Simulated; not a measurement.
**The substitutional impurity Sb_Al in Al2O3 (R-3c) at charge 0**

Wanted: the geometry of Sb_Al at charge 0 in Al2O3 (R-3c), and the states that it brings. We take a cell of 80 host atoms with 1 Al taken out and 1 Sb put in.

Program: an electronic-structure code. Level of theory: plane-wave PAW DFT, PBEsol; relaxation and single points of a defect supercell. Results are calculated unless marked as measured.

### 1. The structure

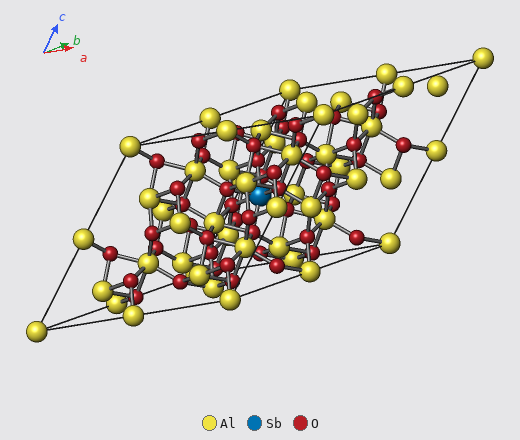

Start, viewed from a free direction; aluminium yellow, antimony blue, oxygen red. Bonds to atoms that aren't drawn are left out. Some periodic images of atoms are drawn too.

The cell holds 80 atoms: 31 Al, 1 Sb and 48 O. Cell: a = 10.278 Å, b = 10.278 Å, c = 10.278 Å, α = 55.3°, β = 55.3°, γ = 55.3°. It derives from Al2O3 (space group R-3c). Nearest the centre at fractional (0.426, 0.426, 0.426): Sb2 at 0.00 Å, O49 at 1.86 Å, O20 at 1.86 Å, O26 at 1.86 Å, O47 at 1.97 Å, O25 at 1.97 Å, O18 at 1.97 Å, Al1 at 2.66 Å.

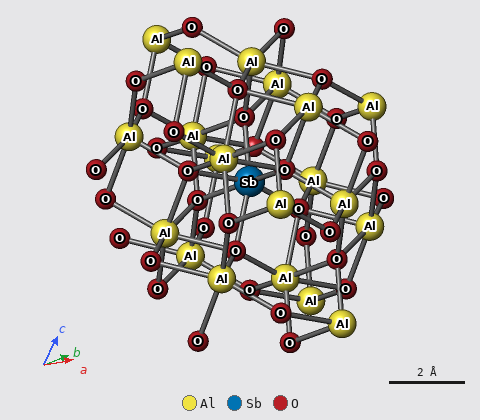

The atoms within 5 Å of the centre.

Known beforehand: the electronic dielectric constant, (3.29, 3.29, 3.26), and the static one, (9.66, 9.66, 11.75), from a response run on this crystal (DFPT, PBEsol) at that run's own cell.

The cell's shortest repeat is 9.5 Å.

### 2. Geometry, PBEsol

Each atom starts 0.05 Å or so off its site in a random direction: a symmetric start keeps its symmetry, and would miss off-centre moves and Jahn–Teller distortions. Forces are taken at one point at (¼, ¼, ¼).

File q0.relax/input.yaml:

```yaml
crystal:
  lattice:
    - [4.77330533, 2.75586912, 8.67524507]
    - [-4.77330533, 2.75586912, 8.67524507]
    - [0.0, -5.51173823, 8.67524507]
  atoms:
    - { symbol: Al, position: [0.3239766, 0.3239766, 0.3239766] }
    - { symbol: Sb, position: [0.4260234, 0.4260234, 0.4260234] }
    - { symbol: Al, position: [0.0739766, 0.0739766, 0.0739766] }
    - { symbol: Al, position: [0.1760234, 0.1760234, 0.1760234] }
    - { symbol: O, position: [0.22208415, 0.02791585, 0.375] }
    - { symbol: O, position: [0.47208415, 0.125, 0.27791585] }
    - { symbol: O, position: [0.02791585, 0.375, 0.22208415] }
    - { symbol: O, position: [0.375, 0.22208415, 0.02791585] }
    - { symbol: O, position: [0.125, 0.27791585, 0.47208415] }
    - { symbol: O, position: [0.27791585, 0.47208415, 0.125] }
    - { symbol: Al, position: [0.3239766, 0.3239766, 0.8239766] }
    - { symbol: Al, position: [0.4260234, 0.4260234, 0.9260234] }
    - { symbol: Al, position: [0.0739766, 0.0739766, 0.5739766] }
    - { symbol: Al, position: [0.1760234, 0.1760234, 0.6760234] }
    - { symbol: O, position: [0.22208415, 0.02791585, 0.875] }
    - { symbol: O, position: [0.47208415, 0.125, 0.77791585] }
    - { symbol: O, position: [0.02791585, 0.375, 0.72208415] }
    - { symbol: O, position: [0.375, 0.22208415, 0.52791585] }
    - { symbol: O, position: [0.125, 0.27791585, 0.97208415] }
    - { symbol: O, position: [0.27791585, 0.47208415, 0.625] }
    - { symbol: Al, position: [0.3239766, 0.8239766, 0.3239766] }
    - { symbol: Al, position: [0.4260234, 0.9260234, 0.4260234] }
    - { symbol: Al, position: [0.0739766, 0.5739766, 0.0739766] }
    - { symbol: Al, position: [0.1760234, 0.6760234, 0.1760234] }
    - { symbol: O, position: [0.22208415, 0.52791585, 0.375] }
    - { symbol: O, position: [0.47208415, 0.625, 0.27791585] }
    - { symbol: O, position: [0.02791585, 0.875, 0.22208415] }
    - { symbol: O, position: [0.375, 0.72208415, 0.02791585] }
    - { symbol: O, position: [0.125, 0.77791585, 0.47208415] }
    - { symbol: O, position: [0.27791585, 0.97208415, 0.125] }
    - { symbol: Al, position: [0.3239766, 0.8239766, 0.8239766] }
    - { symbol: Al, position: [0.4260234, 0.9260234, 0.9260234] }
    - { symbol: Al, position: [0.0739766, 0.5739766, 0.5739766] }
    - { symbol: Al, position: [0.1760234, 0.6760234, 0.6760234] }
    - { symbol: O, position: [0.22208415, 0.52791585, 0.875] }
    - { symbol: O, position: [0.47208415, 0.625, 0.77791585] }
    - { symbol: O, position: [0.02791585, 0.875, 0.72208415] }
    - { symbol: O, position: [0.375, 0.72208415, 0.52791585] }
    - { symbol: O, position: [0.125, 0.77791585, 0.97208415] }
    - { symbol: O, position: [0.27791585, 0.97208415, 0.625] }
    - { symbol: Al, position: [0.8239766, 0.3239766, 0.3239766] }
    - { symbol: Al, position: [0.9260234, 0.4260234, 0.4260234] }
    - { symbol: Al, position: [0.5739766, 0.0739766, 0.0739766] }
    - { symbol: Al, position: [0.6760234, 0.1760234, 0.1760234] }
    - { symbol: O, position: [0.72208415, 0.02791585, 0.375] }
    - { symbol: O, position: [0.97208415, 0.125, 0.27791585] }
    - { symbol: O, position: [0.52791585, 0.375, 0.22208415] }
    - { symbol: O, position: [0.875, 0.22208415, 0.02791585] }
    - { symbol: O, position: [0.625, 0.27791585, 0.47208415] }
    - { symbol: O, position: [0.77791585, 0.47208415, 0.125] }
    - { symbol: Al, position: [0.8239766, 0.3239766, 0.8239766] }
    - { symbol: Al, position: [0.9260234, 0.4260234, 0.9260234] }
    - { symbol: Al, position: [0.5739766, 0.0739766, 0.5739766] }
    - { symbol: Al, position: [0.6760234, 0.1760234, 0.6760234] }
    - { symbol: O, position: [0.72208415, 0.02791585, 0.875] }
    - { symbol: O, position: [0.97208415, 0.125, 0.77791585] }
    - { symbol: O, position: [0.52791585, 0.375, 0.72208415] }
    - { symbol: O, position: [0.875, 0.22208415, 0.52791585] }
    - { symbol: O, position: [0.625, 0.27791585, 0.97208415] }
    - { symbol: O, position: [0.77791585, 0.47208415, 0.625] }
    - { symbol: Al, position: [0.8239766, 0.8239766, 0.3239766] }
    - { symbol: Al, position: [0.9260234, 0.9260234, 0.4260234] }
    - { symbol: Al, position: [0.5739766, 0.5739766, 0.0739766] }
    - { symbol: Al, position: [0.6760234, 0.6760234, 0.1760234] }
    - { symbol: O, position: [0.72208415, 0.52791585, 0.375] }
    - { symbol: O, position: [0.97208415, 0.625, 0.27791585] }
    - { symbol: O, position: [0.52791585, 0.875, 0.22208415] }
    - { symbol: O, position: [0.875, 0.72208415, 0.02791585] }
    - { symbol: O, position: [0.625, 0.77791585, 0.47208415] }
    - { symbol: O, position: [0.77791585, 0.97208415, 0.125] }
    - { symbol: Al, position: [0.8239766, 0.8239766, 0.8239766] }
    - { symbol: Al, position: [0.9260234, 0.9260234, 0.9260234] }
    - { symbol: Al, position: [0.5739766, 0.5739766, 0.5739766] }
    - { symbol: Al, position: [0.6760234, 0.6760234, 0.6760234] }
    - { symbol: O, position: [0.72208415, 0.52791585, 0.875] }
    - { symbol: O, position: [0.97208415, 0.625, 0.77791585] }
    - { symbol: O, position: [0.52791585, 0.875, 0.72208415] }
    - { symbol: O, position: [0.875, 0.72208415, 0.52791585] }
    - { symbol: O, position: [0.625, 0.77791585, 0.97208415] }
    - { symbol: O, position: [0.77791585, 0.97208415, 0.625] }
  host:
    repeats: [2, 2, 2]
    atoms:
      - { symbol: Al, position: [0.6479532, 0.6479532, 0.6479532] }
      - { symbol: Al, position: [0.8520468, 0.8520468, 0.8520468] }
      # ... 8 more atoms of the perfect host
basis:
  ecutwfc: 420
  xc_grid: 2
hamiltonian:
  xc: pbesol
  pseudopotentials: { kind: paw, paw: { folder: soft_1 }, xc_functional: pbe }
kpoints:
  mp_grid: { grid: [1, 1, 1], shift: [0.25, 0.25, 0.25] }
scf:
  occupations: { method: fixed }
  max_iter: 60
output:
  forces: true
  charged_corrections:
    epsilon: [3.29, 3.29, 3.26]
    static_epsilon: [9.66, 9.66, 11.75]
    defect_position: [0.426023, 0.426023, 0.426023]
relax:
  f_tol: 0.02
  max_steps: 80
  random_displacement: { amplitude: 0.05, seed: 5411 }
checkpoint:
  write: "../q0.relax.run"
  compress: false
  write_wavefunctions: true
  write_every: 100000
```

Started as:

```console
$ dft run input.yaml --threads 4 --pin off --max-ram 7536MiB --backend cpu --events-out ev --progress --plain --runs-dir out
```

Numbers of over 12 decimals in the logs are rounded to 6 here.

The log of the run:

```text
[... repeated set-up lines and file paths are left out, and long positions are rounded to six places ...]
Engine: dft, aarch64-unknown-linux-gnu
Pseudopotentials: kind: paw
Pseudopotential: Al, paw, valence charge 3, recommended cutoff 420 eV (normal), soft_1/Al.paw
Pseudopotential: Sb, paw, valence charge 15, recommended cutoff 420 eV (normal), soft_1/Sb.paw
Pseudopotential: O, paw, valence charge 6, recommended cutoff 420 eV (normal), soft_1/O.paw
Functional definition: PBEsol
  exchange = pbesol_x
  correlation = pbesol_c
Crystal: 80 atoms, lattice volume = 684.717 Å³
Basis set: ecut = 420 eV, 13355 PW (Γ), exchange–correlation on 144×144×144 points (8 copies of the dense FFT grid, shifted against one another)
Bands: 278, of which v1, the nominal top of the filled ones, is band 198 counted from 1 (197 counted from 0)
Symmetry: 1 space group operations
k-points: 1
Non-local potential: Al, projectors of the file, l = 0: 2, l = 1: 2, l = 2: 1
Non-local potential: Sb, projectors of the file, l = 0: 2, l = 1: 2, l = 2: 2, l = 3: 1
Non-local potential: O, projectors of the file, l = 0: 2, l = 1: 2, l = 2: 1
PAW form: soft (Blöchl's): semilocal exchange-correlation on the pseudo side does not see the compensation charge
PAW frozen core: Al, regenerated for the run's functional, and the local potential with it (the file was generated under x = pbe(κ = 0.804, μ = 0.219515), c = pbe(β = 0.066725))
PAW frozen core: Sb, regenerated for the run's functional, and the local potential with it (the file was generated under x = pbe(κ = 0.804, μ = 0.219515), c = pbe(β = 0.066725))
PAW frozen core: O, regenerated for the run's functional, and the local potential with it (the file was generated under x = pbe(κ = 0.804, μ = 0.219515), c = pbe(β = 0.066725))
PAW one-centre angular grid: Al, 110 points (default); XC on 64 Gauss nodes
PAW one-centre angular grid: Sb, 590 points (default); XC on 64 Gauss nodes
PAW one-centre angular grid: O, 110 points (default); XC on 64 Gauss nodes
Initial density: superposition of atomic densities (chi_scale 0.1, normalization cell, long waves kept (reshape's long-wave potential 0.36 eV rms))
Initial wavefunctions: pseudopotential atomic-orbital guess
Functional: x = pbesol(κ = 0.804, μ = 0.123457), c = pbesol(β = 0.046)
SCF iter   1: F=—  HF=-49726.348646 eV  |F-HF|=—  |Δ(HF+E_count)|=         —  Δρ=1.18e-1  dr2=9.26e1  ethr=3.10e-3  ⟨swp⟩=5.0  Hψ=900  notcnv=0  defer=78
preconditioner: auto → Resta (q_TF=auto, 2.490 Å⁻¹)  ε∞=3.3  [insulator: Δε(μ)=2.471 eV  Ē_g=18.260 eV  n_scr=174 (ndim 8)  ℏωp=27.9 eV  f_vac=0.000  ε∞_Penn≈3.3]
SCF iter   2: F=—  HF=-49701.342695 eV  |F-HF|=—  |Δ(HF+E_count)|=    2.50e1  Δρ=4.11e-2  dr2=6.20e0  ethr=3.10e-3  ⟨swp⟩=3.0  Hψ=491  notcnv=0  defer=78
SCF iter   3: F=—  HF=-49699.912069 eV  |F-HF|=—  |Δ(HF+E_count)|=    1.43e0  Δρ=2.00e-2  dr2=1.59e0  ethr=1.57e-3  ⟨swp⟩=2.0  Hψ=204  notcnv=0  defer=78
SCF iter   4: F=—  HF=-49699.611615 eV  |F-HF|=—  |Δ(HF+E_count)|=   3.00e-1  Δρ=2.12e-3  dr2=3.07e-2  ethr=4.02e-4  ⟨swp⟩=3.0  Hψ=433  notcnv=0  defer=78
SCF iter   5: F=—  HF=-49699.610672 eV  |F-HF|=—  |Δ(HF+E_count)|=   9.43e-4  Δρ=9.47e-4  dr2=5.10e-3  ethr=7.75e-6  ⟨swp⟩=3.0  Hψ=404  notcnv=0  defer=78
SCF iter   6: F=—  HF=-49699.612687 eV  |F-HF|=—  |Δ(HF+E_count)|=   2.01e-3  Δρ=5.67e-4  dr2=1.79e-3  ethr=1.29e-6  ⟨swp⟩=2.0  Hψ=473  notcnv=0  defer=78
SCF iter   7: F=—  HF=-49699.612646 eV  |F-HF|=—  |Δ(HF+E_count)|=   4.07e-5  Δρ=9.34e-5  dr2=7.85e-5  ethr=4.51e-7  ⟨swp⟩=2.0  Hψ=396  notcnv=0  defer=78
SCF iter   8: F=—  HF=-49699.612671 eV  |F-HF|=—  |Δ(HF+E_count)|=   2.54e-5  Δρ=6.02e-5  dr2=1.94e-5  ethr=2.53e-9  ⟨swp⟩=5.0  Hψ=872  notcnv=0
SCF iter   9: F=-49699.612668 eV  HF=-49699.612669 eV  |F-HF|=7.69e-7  |Δ(HF+E_count)|=   2.27e-6  Δρ=1.36e-5  dr2=1.54e-6  ethr=2.53e-9  ⟨swp⟩=4.0  Hψ=871  notcnv=0
SCF 1 converged in 9 iterations: F = -49699.612668 eV  dr2 = 1.54e-6
  greatest PAW one-centre occupation: 1.000 electrons in one spin orbital (limit 2), on the Sb atom at site 1 (counted from 0), in its partial waves of l = 2
relax step   1: F+E_penalty+E_count = -49699.61266840 eV  Δ(F+E_penalty+E_count) = +0.000e0 eV  max|allowed force component| = 7.053e0 eV/Å  Δτ_max = 0.0000 Å  (9 SCF iters, dr2 threshold 1.00e-5 eV, accepted)
[... the SCF cycles and remarks between the steps are left out from here to the last step ...]
relax step   2: F+E_penalty+E_count = -49704.64145323 eV  Δ(F+E_penalty+E_count) = -5.029e0 eV  max|allowed force component| = 3.470e0 eV/Å  Δτ_max = 0.1867 Å  (6 SCF iters, dr2 threshold 1.00e-4 eV, accepted)
relax step   3: F+E_penalty+E_count = -49706.39736422 eV  Δ(F+E_penalty+E_count) = -1.756e0 eV  max|allowed force component| = 9.237e-1 eV/Å  Δτ_max = 0.1635 Å  (6 SCF iters, dr2 threshold 1.00e-4 eV, accepted)
relax step   4: F+E_penalty+E_count = -49706.54399778 eV  Δ(F+E_penalty+E_count) = -1.466e-1 eV  max|allowed force component| = 2.886e-1 eV/Å  Δτ_max = 0.0615 Å  (5 SCF iters, dr2 threshold 6.05e-5 eV, accepted)
relax step   5: F+E_penalty+E_count = -49706.54911884 eV  Δ(F+E_penalty+E_count) = -5.121e-3 eV  max|allowed force component| = 2.858e-2 eV/Å  Δτ_max = 0.0166 Å  (5 SCF iters, dr2 threshold 5.90e-6 eV, accepted)
SCF iter   1: F=—  HF=-49706.548990 eV  |F-HF|=—  |Δ(HF+E_count)|=         —  Δρ=1.56e-4  dr2=2.05e-4  ethr=7.11e-7  ⟨swp⟩=4.0  Hψ=537  notcnv=0  defer=78
SCF iter   2: F=—  HF=-49706.548940 eV  |F-HF|=—  |Δ(HF+E_count)|=   4.99e-5  Δρ=6.89e-5  dr2=3.65e-5  ethr=5.17e-8  ⟨swp⟩=2.0  Hψ=484  notcnv=0  defer=77
SCF iter   3: F=—  HF=-49706.549396 eV  |F-HF|=—  |Δ(HF+E_count)|=   4.56e-4  Δρ=2.04e-5  dr2=2.50e-6  ethr=9.23e-9  ⟨swp⟩=2.0  Hψ=401  notcnv=0  defer=75
SCF iter   4: F=—  HF=-49706.549396 eV  |F-HF|=—  |Δ(HF+E_count)|=   3.41e-7  Δρ=1.06e-5  dr2=5.88e-7  ethr=6.31e-10  ⟨swp⟩=2.0  Hψ=399  notcnv=0  defer=75
SCF iter   5: F=-49706.549396 eV  HF=-49706.549396 eV  |F-HF|=1.07e-8  |Δ(HF+E_count)|=   1.41e-7  Δρ=2.09e-6  dr2=2.88e-8  ethr=2.53e-11  ⟨swp⟩=3.0  Hψ=875  notcnv=0
SCF 6 converged in 5 iterations: F = -49706.549396 eV  dr2 = 2.88e-8
relax step   6: F+E_penalty+E_count = -49706.54939583 eV  Δ(F+E_penalty+E_count) = -2.770e-4 eV  max|allowed force component| = 3.398e-3 eV/Å  Δτ_max = 0.0025 Å  (5 SCF iters, accepted)
NSCF: frozen V_eff on 1 k-points
the band table was solved once a step of the walk had ended and its energy, with any forces and stress, was formed, with the checks that follow a solve (1429 applications of the Hamiltonian). They found nothing against the state; [...]
SCF converged after 5 iterations
Free energy (F): -49706.549396 eV
Harris-Foulkes:  -49706.549396 eV  (|F-HF|=1.07e-8)
Internal energy: -49706.549396 eV  (E = F + TS)
E sigma→0 (E₀):  -49706.549396 eV
Fermi energy:    10.491189 eV
--- Per-component energies (eV) ---
  E_band       = 401.726799
  E_kinetic    = 9252.534679
  E_local      = -17264.897852  (includes V_loc(G=0)·N_el)
  E_nonlocal   = 3212.275065
  E_hartree    = 6630.017873
  E_xc         = -4749.051389
  E_vxc        = -5486.084454  (∫ρ·V_xc dr)
  E_paw        = -26186.888851  (= ΣΔE_a)
  E_vpaw       = -2572.174057  (= ΣTr[D̂ρ^β])
  E_aug_tail   = 0.038186  (compensation charges beyond the density's cutoff)
  E_ewald      = -20603.196093
  E_core_change = 2.618986  (= ΣΔE_core)
  E_smearing   = -0.000000  (= −TS)
  E_closure    = 0.000000  (closes the sum)
  Σ components = -49706.549396   (vs F -49706.549396, Δ=0.00e0)
--- Forces (eV/Å), atoms counted from 1 ---
  atom   1  Al     0.00006403     0.00010619    -0.00224713
  atom   2  Sb    -0.00010015    -0.00002842     0.00013717
  [... 15 atoms left out ...]
  atom  18  O     -0.00019030     0.00339833     0.00128657
  [... 1 atom left out ...]
  atom  20  O      0.00031762    -0.00094663     0.00022692
  [... 4 atoms left out ...]
  atom  25  O      0.00315277    -0.00169736     0.00148933
  atom  26  O     -0.00111882     0.00012665     0.00029259
  [... 20 atoms left out ...]
  atom  47  O     -0.00297407    -0.00176938     0.00126971
  [... 1 atom left out ...]
  atom  49  O      0.00095824     0.00099061     0.00052605
  [... 3 atoms left out ...]
  atom  53  Al    -0.00128702     0.00162876     0.00041995
  [... 9 atoms left out ...]
  atom  63  Al    -0.00082354    -0.00200475     0.00045217
  [... 17 atoms left out ...]
  max |Σ_I F_I| component: 7.78e-6 eV/Å
--- Band table (eV) ---
  k-point 0: bands = ["-18.7526", "-18.7526", "-18.7074", "-18.6913", [... 270 left out ...] "20.8108", "20.8611", "20.8849", "21.0275"]
--- Relaxed structure (6 steps of the walk, 6 accepted, 0 SCFs on fresh bases) ---
  F+E_penalty+E_count = -49706.54939583 eV   max|allowed force component| = 3.398e-3 eV/Å
  atoms:
    - { symbol: Al, position: [0.324807, 0.325175, 0.325028] }
    - { symbol: Sb, position: [0.437203, 0.437571, 0.437423] }
    [... 15 atoms left out ...]
    - { symbol: O, position: [0.378998, 0.210322, 0.529088] }
    [... 1 atom left out ...]
    - { symbol: O, position: [0.239249, 0.470968, 0.664782] }
    [... 4 atoms left out ...]
    - { symbol: O, position: [0.209952, 0.529236, 0.379217] }
    - { symbol: O, position: [0.470603, 0.664926, 0.239468] }
    [... 20 atoms left out ...]
    - { symbol: O, position: [0.528869, 0.379365, 0.210176] }
    [... 1 atom left out ...]
    - { symbol: O, position: [0.664554, 0.239619, 0.470822] }
    [... 3 atoms left out ...]
    - { symbol: Al, position: [0.580315, 0.063494, 0.575035] }
    [... 9 atoms left out ...]
    - { symbol: Al, position: [0.574817, 0.580682, 0.063346] }
    [... 17 atoms left out ...]
```

Elapsed: 50 s, on 4 threads of Arm Neoverse V2, shared host; peak memory 1.4 GiB.

Step by step:

```
step  energy less that of the first step (eV)  largest force component (eV/Å)
   1                                   0.0000                          7.0530
   2                                  -5.0288                          3.4699
   3                                  -6.7847                          0.9237
   4                                  -6.9313                          0.2886
   5                                  -6.9365                          0.0286
   6                                  -6.9367                          0.0034
```

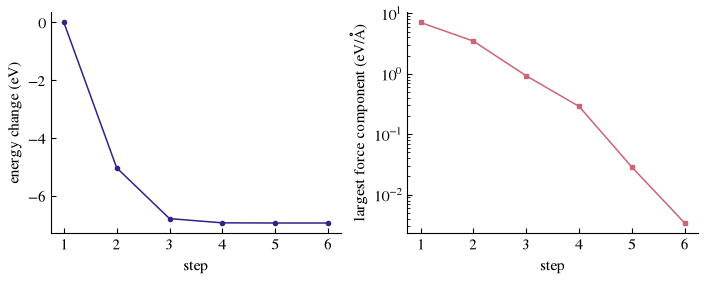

Energy and largest force along the relaxation.

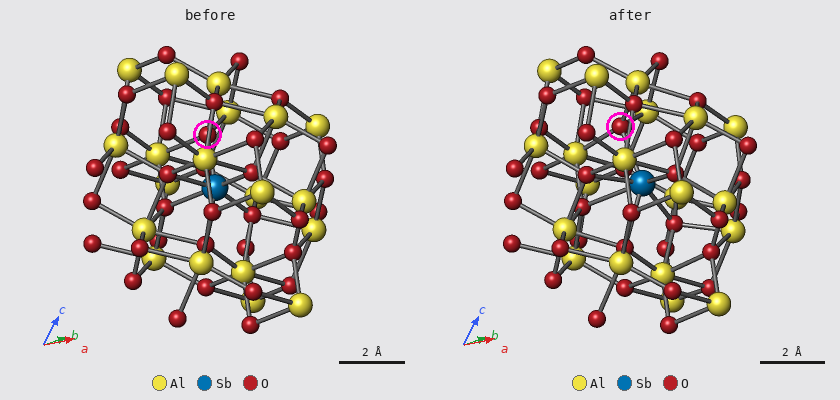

Before and after: the atoms that start within 5 Å of the centre. O20, which moves most, is ringed if it is among them.

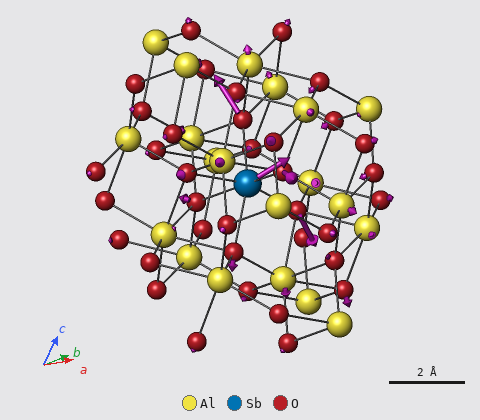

Displacements in the relaxation from the typed sites near the centre, exaggerated, the mean shift taken out; the longest in the cell stands for 0.37 Å.

The atoms that moved most (Å, from the sites as typed, ahead of the random displacement, the mean shift of all atoms taken out):

```
atom      dx      dy      dz  length
 O20  -0.177  -0.329   0.003   0.374
 O26  -0.196   0.318   0.003   0.374
 O49   0.373   0.011   0.003   0.374
 Sb2   0.000   0.000   0.299   0.299
 O25  -0.062  -0.053  -0.054   0.098
 O18   0.077  -0.028  -0.054   0.098
 O47  -0.015   0.080  -0.054   0.098
 O76  -0.072  -0.054  -0.019   0.092
```

The largest force component ends at 0.0034 eV/Å, within the tolerance of 0.02 eV/Å. The energy fell by 6.94 eV, counted from the randomly displaced start.

Neighbours of Sb2 at the end:

```
atom  distance (Å)
 O49         2.104
 O26         2.104
 O20         2.105
 O47         2.269
 O18         2.269
 O25         2.269
 Al1         2.925
Al33         2.949
Al63         2.949
Al53         2.949
```

(Continued in part 2 of 2.)

[Logs are printed without paths, hosts, clocks, repeated set-up lines and the standing remarks that a program may print on its own settings, such as how far it seeks lower states.]

[Hosts, paths, dates, database ids (printed as entryN), source tags and the programs' standing remarks are cut or masked in the printed files.]

[A defect's name tells the site on which it was built; relaxed atoms can leave that site.]

[For some hosts the program warned that the k-mesh of the response run may be too coarse for force constants and the static dielectric constant; such warnings are not shown here.]
